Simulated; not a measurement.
**The first electron to leave U¹¹⁺**

Aim: remove one electron from each of the outer sub-shells of U¹¹⁺ ([Hg] 6p(1/2: 1, 3/2: 0)) in turn, let the ion relax, and find the cheapest removal. The parent's configuration is the lowest that an earlier search found at this level.

The numbers are computed with a radial shooting solver on a logarithmic mesh, Libxc functionals (Dirac Kohn-Sham, PBE, spin-unpolarised, spherical densities, finite nucleus), except any that are marked as measured or tabulated.

4 further runs of the same task are left out: 4 set aside as unsound or not needed.

### 1 The system

* element: uranium (Z = 92)
* charge: +11
* electrons: 81
* configuration: [Hg] 6p(1/2: 1, 3/2: 0)
* nuclear rms radius: 5.8571 fm

In the logs a row gives level, spin channel, occupation and eigenvalue; Etot, Ekin, Encl (electron-nucleus), Eh (Hartree) and Exc are energies, all in hartree; err is the last residual, it the number of iterations.

A shell typed twice in an input gives the lower j, then the higher j.

### 2 The parent, U¹¹⁺

From an earlier run at this level the parent has E = -28036.263800 hartree and these outer levels (eV):

```
level  occupation  energy (eV)
5s1/2           2      -468.81
5p1/2           2      -407.43
5p3/2           4      -351.90
5d3/2           4      -260.37
5d5/2           6      -251.75
6s1/2           2      -188.91
6p1/2           1      -167.15
6p3/2           0      -152.55
```

### 3 Remove 6p1/2: [Hg]

Input:

```text
Z 92
configuration [Hg]
relativity Dirac
functional pbe,pbe
spin unpolarised
j_filling energy
nucleus finite rms 5.8571 fm
c 137.035999084
```

Output:

```text
1s1/2   1   2.0000       -4256.75741732
2s1/2   1   2.0000        -800.61997863
2p1/2   1   2.0000        -773.09290583
2p3/2   1   4.0000        -632.46135033
3s1/2   1   2.0000        -207.20498787
3p1/2   1   2.0000        -194.50058656
3p3/2   1   4.0000        -162.09720943
3d3/2   1   4.0000        -141.66561640
3d5/2   1   6.0000        -135.08888092
4s1/2   1   2.0000         -57.81399797
4p1/2   1   2.0000         -52.05294461
4p3/2   1   4.0000         -43.59386304
4d3/2   1   4.0000         -34.33472568
4d5/2   1   6.0000         -32.77672627
4f5/2   1   6.0000         -20.61714293
4f7/2   1   8.0000         -20.21027073
5s1/2   1   2.0000         -17.94483744
5p1/2   1   2.0000         -15.68682742
5p3/2   1   4.0000         -13.63831780
5d3/2   1   4.0000         -10.26370168
5d5/2   1   6.0000          -9.94362511
6s1/2   1   2.0000          -7.54660464
Etot -28029.828584748255
Ekin 34280.31969733644
Encl -71743.02642151446
Eh 9904.688018273457
Exc -471.8098788436961
err 1.4572972087286855e-09
it 15
```

E − E(parent) = 175.11 eV.

### 4 Remove 6s1/2: [Xe] 4f14 5d10 6s1 6p(1/2: 1, 3/2: 0)

Input: that of step 3 with these lines changed.

```diff
@@ -1,3 +1,3 @@
 Z 92
-configuration [Hg]
+configuration [Xe] 4f14 5d10 6s1 6p1 6p0
 relativity Dirac
```

Output:

```text
1s1/2   1   2.0000       -4256.78602918
2s1/2   1   2.0000        -800.65167128
2p1/2   1   2.0000        -773.12356960
2p3/2   1   4.0000        -632.49278129
3s1/2   1   2.0000        -207.23888450
3p1/2   1   2.0000        -194.53429479
3p3/2   1   4.0000        -162.13113978
3d3/2   1   4.0000        -141.69950818
3d5/2   1   6.0000        -135.12285550
4s1/2   1   2.0000         -57.84839636
4p1/2   1   2.0000         -52.08731003
4p3/2   1   4.0000         -43.62811702
4d3/2   1   4.0000         -34.36900659
4d5/2   1   6.0000         -32.81097397
4f5/2   1   6.0000         -20.65150848
4f7/2   1   8.0000         -20.24462028
5s1/2   1   2.0000         -17.97731725
5p1/2   1   2.0000         -15.71892557
5p3/2   1   4.0000         -13.66928797
5d3/2   1   4.0000         -10.29300659
5d5/2   1   6.0000          -9.97243716
6s1/2   1   1.0000          -7.56533764
6p1/2   1   1.0000          -6.74695402
6p3/2   1   0.0000          -6.18347886
Etot -28029.01083258574
Ekin 34279.16247938416
Encl -71738.49759313127
Eh 9902.0690128746
Exc -471.7447317132362
err 1.4520726752255554e-09
it 15
```

E − E(parent) = 197.36 eV.

### 5 Remove 5d5/2: [Xe] 4f14 5d(3/2: 4, 5/2: 5) 6s2 6p(1/2: 1, 3/2: 0)

Input: that of step 4 with these lines changed.

```diff
@@ -1,3 +1,3 @@
 Z 92
-configuration [Xe] 4f14 5d10 6s1 6p1 6p0
+configuration [Xe] 4f14 5d4 5d5 6s2 6p1 6p0
 relativity Dirac
```

Output:

```text
1s1/2   1   2.0000       -4257.07470315
2s1/2   1   2.0000        -800.96504467
2p1/2   1   2.0000        -773.43530465
2p3/2   1   4.0000        -632.80672220
3s1/2   1   2.0000        -207.53794292
3p1/2   1   2.0000        -194.83447040
3p3/2   1   4.0000        -162.42910936
3d3/2   1   4.0000        -142.00231261
3d5/2   1   6.0000        -135.42475477
4s1/2   1   2.0000         -58.12976329
4p1/2   1   2.0000         -52.36891915
4p3/2   1   4.0000         -43.90652438
4d3/2   1   4.0000         -34.64817438
4d5/2   1   6.0000         -33.08912270
4f5/2   1   6.0000         -20.92967402
4f7/2   1   8.0000         -20.52223337
5s1/2   1   2.0000         -18.20985524
5p1/2   1   2.0000         -15.94517285
5p3/2   1   4.0000         -13.87665135
5d3/2   1   4.0000         -10.48212155
5d5/2   1   5.0000         -10.15586816
6s1/2   1   2.0000          -7.66449107
6p1/2   1   1.0000          -6.83618125
6p3/2   1   0.0000          -6.25980864
Etot -28026.561583000486
Ekin 34279.4692225794
Encl -71715.5632158407
Eh 9880.738409583357
Exc -471.20599932254436
err 1.6222925335716398e-09
it 15
```

E − E(parent) = 264.01 eV.

### 6 Remove 5d3/2: [Xe] 4f14 5d(3/2: 3, 5/2: 6) 6s2 6p(1/2: 1, 3/2: 0)

Input: that of step 5 with these lines changed.

```diff
@@ -1,3 +1,3 @@
 Z 92
-configuration [Xe] 4f14 5d4 5d5 6s2 6p1 6p0
+configuration [Xe] 4f14 5d3 5d6 6s2 6p1 6p0
 relativity Dirac
```

Output:

```text
1s1/2   1   2.0000       -4257.10543470
2s1/2   1   2.0000        -800.99176931
2p1/2   1   2.0000        -773.46335221
2p3/2   1   4.0000        -632.83367300
3s1/2   1   2.0000        -207.56017498
3p1/2   1   2.0000        -194.85691573
3p3/2   1   4.0000        -162.45122972
3d3/2   1   4.0000        -142.02460224
3d5/2   1   6.0000        -135.44687826
4s1/2   1   2.0000         -58.14995141
4p1/2   1   2.0000         -52.38913210
4p3/2   1   4.0000         -43.92646332
4d3/2   1   4.0000         -34.66804568
4d5/2   1   6.0000         -33.10887132
4f5/2   1   6.0000         -20.94923746
4f7/2   1   8.0000         -20.54173645
5s1/2   1   2.0000         -18.22368458
5p1/2   1   2.0000         -15.95843098
5p3/2   1   4.0000         -13.88817633
5d3/2   1   3.0000         -10.49217064
5d5/2   1   6.0000         -10.16545890
6s1/2   1   2.0000          -7.66837677
6p1/2   1   1.0000          -6.83957577
6p3/2   1   0.0000          -6.26260454
Etot -28026.23510039661
Ekin 34278.48635452182
Encl -71712.76498961759
Eh 9879.216948090365
Exc -471.17341339120674
err 1.627351025526154e-09
it 15
```

E − E(parent) = 272.89 eV.

### 7 Results

```
        case                                  final configuration  Δ-SCF (eV)  −ε of the level emptied (eV)
remove 6p1/2                                                 [Hg]      175.11                        167.15
remove 6s1/2                [Xe] 4f14 5d10 6s1 6p(1/2: 1, 3/2: 0)      197.36                        188.91
remove 5d5/2  [Xe] 4f14 5d(3/2: 4, 5/2: 5) 6s2 6p(1/2: 1, 3/2: 0)      264.01                        251.75
remove 5d3/2  [Xe] 4f14 5d(3/2: 3, 5/2: 6) 6s2 6p(1/2: 1, 3/2: 0)      272.89                        260.37
```

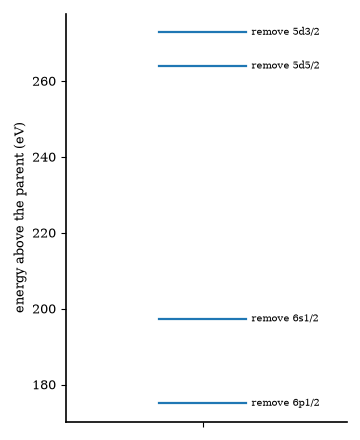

Cost of each removal (blue) and rearrangement (red).

The 6p1/2 electron leaves first, at 175.11 eV; the next cheapest, 6s1/2, costs 197.36 eV. 6p1/2 is also the highest occupied level of the parent. NIST lists 173 eV (theoretical), between the same two configurations. Spin polarisation and multiplet splitting are left out, so open shells lie too high by an amount that depends on their filling.

Time and hardware: 5 timed runs behind this took 0.18 to 0.19 s of wall time each (median 0.19 s), on one thread (processor not recorded).
